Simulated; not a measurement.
# SiC (singlet): the correlation ladder at distance Si1–C2 = 1.636 Å, 6-31G

How much of the correlation energy of SiC (singlet) does each wave-function method recover here?

Method: 6-31G, core rule «outside noble gas», up to 6 orbitals frozen; program: unnamed code, Gaussian basis.

Plan: UHF; CCSD(T) on RHF; BCCD(T) on RHF; CISD; CCSDT(Q) on RHF; CCSDT(Q) on UHF; CISDTQ; CCSDTQ on RHF; CCSDTQ on UHF; CASSCF and MRCISD+Q, 2 electrons in 2 orbitals; CASSCF and NEVPT2, 2 electrons in 2 orbitals; CASSCF and MRCISD+Q, 8 electrons in 8 orbitals; CASSCF and NEVPT2, 8 electrons in 8 orbitals; Full CI.

30 further runs of the same task are left out: 3 for a known fault of the program, 21 that didn't finish, 6 set aside as unsound or not needed.

## 1. The system

The geometry derives from a PBE0/def2-TZVP stationary point (not a proven minimum). One bond is set to the value named and the two fragments are kept rigid.

2 atoms, charge 0, spin multiplicity 1.

Atoms are counted from 1 here; the program's logs count them from 0.

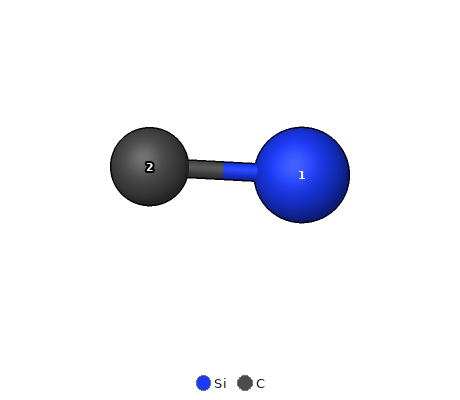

The structure; silicon blue, carbon dark grey; atoms are numbered from 1 in the order of the file.

In the tables R marks a restricted determinant and U an unrestricted one; 'pair' is the active space of 2 electrons in 2 orbitals; 'valence' is the active space of 8 electrons in 8 orbitals; energies count from the table's Hartree-Fock row.

## 2. UHF

in.yaml reads:

```yaml
crystal:
  periodic: [false, false, false]
  atoms:
    - {symbol: Si, position_ang: [0.000000, 0.000000, 0.000000]}
    - {symbol: C, position_ang: [0.000000, 0.000000, 1.635786]}
basis:
  gaussian: {orbitals: 6-31G}
magnetization: {spin_polarized: true, initial_magnetization: 0}
hamiltonian: {xc: hf}
output: {orbitals: {seedname: orbitals}}
```

Command:

```
$ dft run in.yaml --threads 1 --pin off --events-out ev --progress --plain --max-ram 2393MiB
```

Output:

```text
Functional definition: HF
  name "HF"
  cite "Fock, Z. Phys. 61, 126 (1930) doi:10.1007/BF01340294"
  parent pbe
  exchange = exact_x
  correlation = 0
267 factors; integrals over basis functions are off by at most 8.5e-5 eV
mean field evaluation 1: about -8882.1576 eV, gradient 1.1e1 eV
mean field evaluation 2: about -8882.1602 eV, gradient 1.1e1 eV
mean field evaluation 4: about -8883.2501 eV, gradient 1.4e0 eV
mean field evaluation 8: about -8883.3591 eV, gradient 5.1e-3 eV
mean field evaluation 16: about -8883.5310 eV, gradient 1.2e0 eV
mean field evaluation 32: about -8885.2024 eV, gradient 2.4e-5 eV
mean field evaluation 64: about -8884.7159 eV, gradient 1.2e0 eV
mean field evaluation 96: about -8884.7868 eV, gradient 2.1e0 eV
mean field evaluation 128: about -8884.8520 eV, gradient 5.5e-1 eV
mean field evaluation 160: about -8881.3119 eV, gradient 1.2e1 eV
mean field -8885.45742982 eV, -326.5345377665 hartree, gradient 1.8e-6 eV, S^2 2.114022; 10 other end points of the search recorded, 0 dependent functions left out
reference -8885.45742982 eV, -326.5345377665 hartree; 10, 10 occupied and 12, 12 virtual orbitals, 267 factors
Total energy: -8885.45742982 eV, -326.5345377665 hartree
```

It took 0.33 s on 1 thread of Arm Neoverse V2, shared host.

From the report: ⟨S²⟩ of the determinant 2.114 (pure singlet: 0.00). The determinant is far from a pure spin state, so its energy mixes those of several spin states (harmless only where they are near-degenerate, as at dissociation).

The unrestricted solution breaks the spin symmetry, so the restricted determinant is unstable here.

## 3. CCSD(T) on RHF

in.yaml reads:

```yaml
crystal:
  periodic: [false, false, false]
  atoms:
    - {symbol: Si, position_ang: [0.000000, 0.000000, 0.000000]}
    - {symbol: C, position_ang: [0.000000, 0.000000, 1.635786]}
basis:
  gaussian: {orbitals: 6-31G}
magnetization: {spin_polarized: false}
correlation: {method: ccsd_t, electrons: outside_noble_gas}
```

Same command.

Output, shortened:

```text
Functional definition: HF
  name "HF"
  cite "Fock, Z. Phys. 61, 126 (1930) doi:10.1007/BF01340294"
  parent pbe
[...]
267 factors; integrals over basis functions are off by at most 8.5e-5 eV
[...]
mean field -8883.51728966 eV, -326.4632389309 hartree, gradient 2.3e-6 eV, S^2 0.000000; 11 other end points of the search recorded, 0 dependent functions left out; unrestricted orbitals would lower it
determinant -8883.51728966 eV, -326.4632389309 hartree, with singles and doubles -8887.13226748 eV, -326.5960869154 hartree
determinant -8883.50449108 eV, -326.4627685916 hartree, with singles and doubles -8887.02107791 eV, -326.5920007739 hartree
determinant -8883.35907572 eV, -326.4574246757 hartree, with singles and doubles -8888.67544561 eV, -326.6527976654 hartree
[...]
unrestricted determinant -8885.45742982 eV, -326.5345377665 hartree, S^2 2.1140
6 core orbitals not correlated: weight in the atoms' cores, before any rotation towards them, 1.000 or more for the frozen orbitals, at most 0.000 for the correlated occupied ones
reference -8883.35907572 eV, -326.4574246757 hartree; 4, 4 occupied and 12, 12 virtual orbitals, 267 factors
second order -4.69021129 eV of doubles, -0.00000000 eV of singles
cycle   1  -5.31832912 eV  change   -2.0e-3 eV  update   2.8e-3
[...]
cycle  11  -5.32033524 eV  change    2.1e-6 eV  update   1.1e-6
perturbative correction -0.45689398 eV, -0.0167905439 hartree
Total energy: -8889.13630494 eV, -326.6697339334 hartree
```

It took 0.6 s on 1 thread of Arm Neoverse V2, shared host.

From the report: correlation -5.7772 eV; T1 0.091; largest double amplitude 0.21.

## 4. BCCD(T) on RHF

in.yaml, as its differences from that of step 3:

```diff
@@ -8,2 +8,2 @@
 magnetization: {spin_polarized: false}
-correlation: {method: ccsd_t, electrons: outside_noble_gas}
+correlation: {method: bccd_t, electrons: outside_noble_gas}
```

Same command.

Output, shortened:

```text
Functional definition: HF
  name "HF"
  cite "Fock, Z. Phys. 61, 126 (1930) doi:10.1007/BF01340294"
  parent pbe
[...]
267 factors; integrals over basis functions are off by at most 8.5e-5 eV
[...]
mean field -8883.51728966 eV, -326.4632389309 hartree, gradient 2.3e-6 eV, S^2 0.000000; 11 other end points of the search recorded, 0 dependent functions left out; unrestricted orbitals would lower it
determinant -8883.51728966 eV, -326.4632389309 hartree, with singles and doubles -8887.13226748 eV, -326.5960869154 hartree
determinant -8883.50449108 eV, -326.4627685916 hartree, with singles and doubles -8887.02107791 eV, -326.5920007739 hartree
determinant -8883.35907572 eV, -326.4574246757 hartree, with singles and doubles -8888.67544561 eV, -326.6527976654 hartree
[...]
unrestricted determinant -8885.45742982 eV, -326.5345377665 hartree, S^2 2.1140
6 core orbitals not correlated: weight in the atoms' cores, before any rotation towards them, 1.000 or more for the frozen orbitals, at most 0.000 for the correlated occupied ones
reference -8883.35907572 eV, -326.4574246757 hartree; 4, 4 occupied and 12, 12 virtual orbitals, 267 factors
second order -4.69021129 eV of doubles, -0.00000000 eV of singles
cycle   1  -5.02258664 eV  change    2.9e-1 eV  update   7.2e-2
[...]
cycle  14  -5.24535733 eV  change    9.2e-6 eV  update   1.4e-6
perturbative correction -0.52539074 eV, -0.0193077537 hartree
WARN: the results are in doubt because among natural orbitals full CI differs from the method by -0.115 eV
Total energy: -8889.12982379 eV, -326.6694957557 hartree
In doubt: among natural orbitals full CI differs from the method by -0.115 eV
```

Run time: 0.69 s. Hardware: 1 thread of Arm Neoverse V2, shared host.

From the report: correlation -5.7707 eV; largest double amplitude 0.23. The program marks this result as in doubt; its last lines say why.

## 5. CISD

in.yaml, as its differences from that of step 4:

```diff
@@ -7,3 +7,2 @@
   gaussian: {orbitals: 6-31G}
-magnetization: {spin_polarized: false}
-correlation: {method: bccd_t, electrons: outside_noble_gas}
+correlation: {active_space: {ras: {orbitals: [4, 0, 12], electrons: 8, max_holes: 2, max_particles: 2}, fixed_orbitals: true}}
```

Launched as before.

Output:

```text
Functional definition: HF
  name "HF"
  cite "Fock, Z. Phys. 61, 126 (1930) doi:10.1007/BF01340294"
  parent pbe
  exchange = exact_x
  correlation = 0
267 factors; integrals over basis functions are off by at most 8.5e-5 eV
mean field evaluation 1: about -8882.1576 eV, gradient 1.6e1 eV
mean field evaluation 2: about -8882.1602 eV, gradient 1.6e1 eV
mean field evaluation 4: about -8883.2501 eV, gradient 1.9e0 eV
mean field evaluation 8: about -8883.3590 eV, gradient 6.8e-2 eV
mean field evaluation 16: about -8883.5146 eV, gradient 1.4e-1 eV
mean field evaluation 32: about -8883.3591 eV, gradient 9.3e-5 eV
mean field evaluation 64: about -8883.3591 eV, gradient 1.6e-4 eV
mean field evaluation 96: about -8883.5172 eV, gradient 2.9e-2 eV
mean field evaluation 128: about -8883.5173 eV, gradient 2.3e-6 eV
mean field -8883.51728966 eV, -326.4632389309 hartree, gradient 2.3e-6 eV, S^2 0.000000; 11 other end points of the search recorded, 0 dependent functions left out
reference -8883.51728966 eV, -326.4632389309 hartree; 10, 10 occupied and 12, 12 virtual orbitals, 267 factors
state -8887.22305214 eV, -326.5994231901 hartree
Total energy: -8887.22305214 eV, -326.5994231901 hartree
```

Run time: 0.42 s. Hardware: 1 thread of Arm Neoverse V2, shared host.

From the report: 1,681 determinants.

## 6. CCSDT(Q) on RHF

in.yaml reads:

```yaml
crystal:
  periodic: [false, false, false]
  atoms:
    - {symbol: Si, position_ang: [0.000000, 0.000000, 0.000000]}
    - {symbol: C, position_ang: [0.000000, 0.000000, 1.635786]}
basis:
  gaussian: {orbitals: 6-31G}
magnetization: {spin_polarized: false}
correlation: {method: ccsdt_q, electrons: outside_noble_gas}
```

The command is unchanged.

Output, shortened:

```text
Functional definition: HF
  name "HF"
  cite "Fock, Z. Phys. 61, 126 (1930) doi:10.1007/BF01340294"
  parent pbe
[...]
454 factors; integrals over basis functions are off by at most 6.6e-8 eV
[...]
mean field -8883.51737139 eV, -326.4632419342 hartree, gradient 2.3e-6 eV, S^2 0.000000; 11 other end points of the search recorded, 0 dependent functions left out; unrestricted orbitals would lower it
determinant -8883.51737139 eV, -326.4632419342 hartree, with singles and doubles -8887.13246390 eV, -326.5960941335 hartree
determinant -8883.50456898 eV, -326.4627714544 hartree, with singles and doubles -8887.02116862 eV, -326.5920041073 hartree
determinant -8883.35917117 eV, -326.4574281835 hartree, with singles and doubles -8888.67553491 eV, -326.6528009474 hartree
[...]
unrestricted determinant -8885.45752445 eV, -326.5345412441 hartree, S^2 2.1140
6 core orbitals not correlated: weight in the atoms' cores, before any rotation towards them, 1.000 or more for the frozen orbitals, at most 0.000 for the correlated occupied ones
reference -8883.35917117 eV, -326.4574281835 hartree; 4, 4 occupied and 12, 12 virtual orbitals, 454 factors
second order -4.69022761 eV of doubles, -0.00000000 eV of singles
cycle   1  -4.32292844 eV  change    3.7e-1 eV  update   2.0e-1
[...]
cycle  19  -5.75511507 eV  change   -4.0e-7 eV  update   5.1e-7
perturbative correction -0.10108353 eV, -0.0037147511 hartree
Total energy: -8889.21536978 eV, -326.6726395126 hartree
```

Run time: 1.1 s. Hardware: 1 thread of Arm Neoverse V2, shared host.

From the report: correlation -5.8562 eV; T1 0.094; largest double amplitude 0.28.

## 7. CCSDT(Q) on UHF

in.yaml, as its differences from that of step 6:

```diff
@@ -7,3 +7,3 @@
   gaussian: {orbitals: 6-31G}
-magnetization: {spin_polarized: false}
+magnetization: {spin_polarized: true, initial_magnetization: 0}
 correlation: {method: ccsdt_q, electrons: outside_noble_gas}
```

Same command.

Output:

```text
Functional definition: HF
  name "HF"
  cite "Fock, Z. Phys. 61, 126 (1930) doi:10.1007/BF01340294"
  parent pbe
  exchange = exact_x
  correlation = 0
454 factors; integrals over basis functions are off by at most 6.6e-8 eV
mean field evaluation 1: about -8882.1573 eV, gradient 1.1e1 eV
mean field evaluation 2: about -8882.1602 eV, gradient 1.1e1 eV
mean field evaluation 4: about -8883.2501 eV, gradient 1.4e0 eV
mean field evaluation 8: about -8883.3592 eV, gradient 5.1e-3 eV
mean field evaluation 16: about -8883.5314 eV, gradient 1.2e0 eV
mean field evaluation 32: about -8885.2025 eV, gradient 1.9e-6 eV
mean field evaluation 64: about -8883.3592 eV, gradient 1.2e-6 eV
mean field evaluation 96: about -8885.1213 eV, gradient 5.8e-7 eV
mean field evaluation 128: about -8884.3771 eV, gradient 2.6e-1 eV
mean field evaluation 160: about -8885.1213 eV, gradient 3.5e-3 eV
mean field evaluation 192: about -8884.3758 eV, gradient 7.4e-4 eV
mean field evaluation 224: about -8884.9118 eV, gradient 2.5e-1 eV
mean field evaluation 256: about -8878.7343 eV, gradient 2.8e0 eV
mean field evaluation 288: about -8885.1989 eV, gradient 7.6e-2 eV
mean field evaluation 320: about -8885.2023 eV, gradient 2.0e-2 eV
mean field evaluation 352: about -8885.2025 eV, gradient 9.0e-4 eV
mean field evaluation 384: about -8885.0163 eV, gradient 8.5e-1 eV
mean field evaluation 416: about -8885.1961 eV, gradient 9.7e-2 eV
mean field evaluation 448: about -8884.5592 eV, gradient 1.6e0 eV
mean field evaluation 480: about -8883.2825 eV, gradient 5.4e-1 eV
mean field evaluation 512: about -8884.3025 eV, gradient 3.0e0 eV
mean field evaluation 544: about -8884.9110 eV, gradient 2.7e-1 eV
mean field evaluation 576: about -8884.9416 eV, gradient 4.3e-1 eV
mean field evaluation 608: about -8883.5046 eV, gradient 3.6e-3 eV
mean field evaluation 640: about -8882.2869 eV, gradient 1.8e-2 eV
mean field evaluation 672: about -8880.2684 eV, gradient 1.0e0 eV
mean field evaluation 704: about -8880.1490 eV, gradient 3.1e-2 eV
mean field evaluation 736: about -8879.6346 eV, gradient 1.8e-2 eV
mean field evaluation 768: about -8885.0167 eV, gradient 5.2e-1 eV
mean field evaluation 800: about -8884.6249 eV, gradient 1.8e-4 eV
mean field -8885.45752445 eV, -326.5345412442 hartree, gradient 1.8e-6 eV, S^2 2.114022; 17 other end points of the search recorded, 0 dependent functions left out
determinant -8885.45752445 eV, -326.5345412442 hartree, with singles and doubles -8888.44822084 eV, -326.6444473092 hartree
determinant -8885.20245351 eV, -326.5251675598 hartree, with singles and doubles -8888.77644818 eV, -326.6565094415 hartree
determinant -8885.12127287 eV, -326.5221842265 hartree, with singles and doubles -8888.64020253 eV, -326.6515025061 hartree
determinant -8884.62490636 eV, -326.5039430936 hartree, with singles and doubles -8888.61320986 eV, -326.6505105440 hartree
determinant -8884.37579039 eV, -326.4947882507 hartree, with singles and doubles -8887.47733106 eV, -326.6087677678 hartree
determinant -8883.51977928 eV, -326.4633304226 hartree, with singles and doubles -8887.02431330 eV, -326.5921196723 hartree
determinant -8883.50456898 eV, -326.4627714543 hartree, with singles and doubles -8887.02089143 eV, -326.5919939210 hartree
determinant -8883.35917117 eV, -326.4574281835 hartree, with singles and doubles -8888.67449482 eV, -326.6527627246 hartree
determinant -8882.28688546 eV, -326.4180224104 hartree, with singles and doubles -8884.65880736 eV, -326.5051889325 hartree
determinant -8885.45752445 eV, -326.5345412442 hartree, with singles and doubles -8888.63686716 eV, -326.6513799337 hartree
determinant -8885.20245351 eV, -326.5251675598 hartree, with singles and doubles -8888.89905698 eV, -326.6610152317 hartree
determinant -8885.12127287 eV, -326.5221842265 hartree, with singles and doubles -8888.72067516 eV, -326.6544598210 hartree
determinant -8884.62490636 eV, -326.5039430936 hartree, with singles and doubles -8888.73324042 eV, -326.6549215858 hartree
determinant -8883.35917117 eV, -326.4574281835 hartree, with singles and doubles -8888.67949930 eV, -326.6529466360 hartree
6 core orbitals not correlated: weight in the atoms' cores, before any rotation towards them, 1.000 or more for the frozen orbitals, at most 0.000 for the correlated occupied ones
[... 1 line left out ...]
second order -2.36859731 eV of doubles, -0.00000000 eV of singles
[... 363 lines left out ...]
the amplitudes didn't converge, or were refused; trying again from the screening CCSD amplitudes
[... 331 lines left out ...]
Error: not converged in 300 cycles: update norm 4.963e-3, energy change 2.342e-3 eV, smallest ratio of the change in the update to the step in singles and doubles: 1.1e-6
```

Wall time 17 s (1 thread of Arm Neoverse V2, shared host).

The run did not converge; it gives no energy for the table.

## 8. CISDTQ

in.yaml reads:

```yaml
crystal:
  periodic: [false, false, false]
  atoms:
    - {symbol: Si, position_ang: [0.000000, 0.000000, 0.000000]}
    - {symbol: C, position_ang: [0.000000, 0.000000, 1.635786]}
basis:
  gaussian: {orbitals: 6-31G}
correlation: {active_space: {ras: {orbitals: [4, 0, 12], electrons: 8, max_holes: 4, max_particles: 4}, fixed_orbitals: true}}
```

Same command.

Output:

```text
Functional definition: HF
  name "HF"
  cite "Fock, Z. Phys. 61, 126 (1930) doi:10.1007/BF01340294"
  parent pbe
  exchange = exact_x
  correlation = 0
267 factors; integrals over basis functions are off by at most 8.5e-5 eV
mean field evaluation 1: about -8882.1576 eV, gradient 1.6e1 eV
mean field evaluation 2: about -8882.1602 eV, gradient 1.6e1 eV
mean field evaluation 4: about -8883.2501 eV, gradient 1.9e0 eV
mean field evaluation 8: about -8883.3590 eV, gradient 6.8e-2 eV
mean field evaluation 16: about -8883.5146 eV, gradient 1.4e-1 eV
mean field evaluation 32: about -8883.3591 eV, gradient 9.3e-5 eV
mean field evaluation 64: about -8883.3591 eV, gradient 1.6e-4 eV
mean field evaluation 96: about -8883.5172 eV, gradient 2.9e-2 eV
mean field evaluation 128: about -8883.5173 eV, gradient 2.3e-6 eV
mean field -8883.51728966 eV, -326.4632389309 hartree, gradient 2.3e-6 eV, S^2 0.000000; 11 other end points of the search recorded, 0 dependent functions left out
reference -8883.51728966 eV, -326.4632389309 hartree; 10, 10 occupied and 12, 12 virtual orbitals, 267 factors
state -8889.01713772 eV, -326.6653546190 hartree
Total energy: -8889.01713772 eV, -326.6653546190 hartree
```

Wall time 1.1 s (1 thread of Arm Neoverse V2, shared host).

From the report: 142,687 determinants.

## 9. CCSDTQ on RHF

in.yaml reads:

```yaml
crystal:
  periodic: [false, false, false]
  atoms:
    - {symbol: Si, position_ang: [0.000000, 0.000000, 0.000000]}
    - {symbol: C, position_ang: [0.000000, 0.000000, 1.635786]}
basis:
  gaussian: {orbitals: 6-31G}
magnetization: {spin_polarized: false}
correlation: {method: ccsdtq, electrons: outside_noble_gas}
```

Launched as before.

Output, shortened:

```text
Functional definition: HF
  name "HF"
  cite "Fock, Z. Phys. 61, 126 (1930) doi:10.1007/BF01340294"
  parent pbe
[...]
454 factors; integrals over basis functions are off by at most 6.6e-8 eV
[...]
mean field -8883.51737139 eV, -326.4632419342 hartree, gradient 2.3e-6 eV, S^2 0.000000; 11 other end points of the search recorded, 0 dependent functions left out; unrestricted orbitals would lower it
determinant -8883.51737139 eV, -326.4632419342 hartree, with singles and doubles -8887.13246390 eV, -326.5960941335 hartree
determinant -8883.50456898 eV, -326.4627714544 hartree, with singles and doubles -8887.02116862 eV, -326.5920041073 hartree
determinant -8883.35917117 eV, -326.4574281835 hartree, with singles and doubles -8888.67553491 eV, -326.6528009474 hartree
[...]
unrestricted determinant -8885.45752445 eV, -326.5345412441 hartree, S^2 2.1140
6 core orbitals not correlated: weight in the atoms' cores, before any rotation towards them, 1.000 or more for the frozen orbitals, at most 0.000 for the correlated occupied ones
reference -8883.35917117 eV, -326.4574281835 hartree; 4, 4 occupied and 12, 12 virtual orbitals, 454 factors
second order -4.69022761 eV of doubles, -0.00000000 eV of singles
cycle   1  -4.32292819 eV  change    3.7e-1 eV  update   2.0e-1
[...]
cycle  22  -5.81767147 eV  change    2.8e-7 eV  update   2.6e-7
Total energy: -8889.17684265 eV, -326.6712236668 hartree
```

It took 3.5 s on 1 thread of Arm Neoverse V2, shared host.

From the report: correlation -5.8177 eV; T1 0.094; largest double amplitude 0.29.

## 10. CCSDTQ on UHF

in.yaml, as its differences from that of step 9:

```diff
@@ -7,3 +7,3 @@
   gaussian: {orbitals: 6-31G}
-magnetization: {spin_polarized: false}
+magnetization: {spin_polarized: true, initial_magnetization: 0}
 correlation: {method: ccsdtq, electrons: outside_noble_gas}
```

Launched as before.

Output, shortened:

```text
Functional definition: HF
  name "HF"
  cite "Fock, Z. Phys. 61, 126 (1930) doi:10.1007/BF01340294"
  parent pbe
[...]
454 factors; integrals over basis functions are off by at most 6.6e-8 eV
[...]
mean field -8885.45752445 eV, -326.5345412442 hartree, gradient 1.8e-6 eV, S^2 2.114022; 17 other end points of the search recorded, 0 dependent functions left out
determinant -8885.45752445 eV, -326.5345412442 hartree, with singles and doubles -8888.44822084 eV, -326.6444473092 hartree
determinant -8885.20245351 eV, -326.5251675598 hartree, with singles and doubles -8888.77644818 eV, -326.6565094415 hartree
determinant -8885.12127287 eV, -326.5221842265 hartree, with singles and doubles -8888.64020253 eV, -326.6515025061 hartree
determinant -8884.62490636 eV, -326.5039430936 hartree, with singles and doubles -8888.61320986 eV, -326.6505105440 hartree
[...]
determinant -8885.12127287 eV, -326.5221842265 hartree, with singles and doubles -8888.72067516 eV, -326.6544598210 hartree
determinant -8884.62490636 eV, -326.5039430936 hartree, with singles and doubles -8888.73324042 eV, -326.6549215858 hartree
determinant -8883.35917117 eV, -326.4574281835 hartree, with singles and doubles -8888.67949930 eV, -326.6529466360 hartree
6 core orbitals not correlated: weight in the atoms' cores, before any rotation towards them, 1.000 or more for the frozen orbitals, at most 0.000 for the correlated occupied ones
reference -8885.20245351 eV, -326.5251675598 hartree; 4, 4 occupied and 12, 12 virtual orbitals, 454 factors
second order -2.36859731 eV of doubles, -0.00000000 eV of singles
cycle   1  -2.71338897 eV  change   -3.4e-1 eV  update   1.2e-1
[...]
cycle  17  -4.11094073 eV  change   -1.1e-7 eV  update   7.7e-8
WARN: the results are in doubt because among natural orbitals full CI differs from the method by +0.138 eV
Total energy: -8889.31339424 eV, -326.6762418453 hartree
In doubt: among natural orbitals full CI differs from the method by +0.138 eV
```

It took 55 s on 1 thread of Arm Neoverse V2, shared host.

From the report: ⟨S²⟩ of the determinant 1.393 (pure singlet: 0.00); correlation -4.1109 eV; T1 0.085; largest double amplitude 0.45. The determinant is far from a pure spin state, so its energy mixes those of several spin states (harmless only where they are near-degenerate, as at dissociation). Mind the lines of doubt at the end of the log.

[end of part 1 of 2]
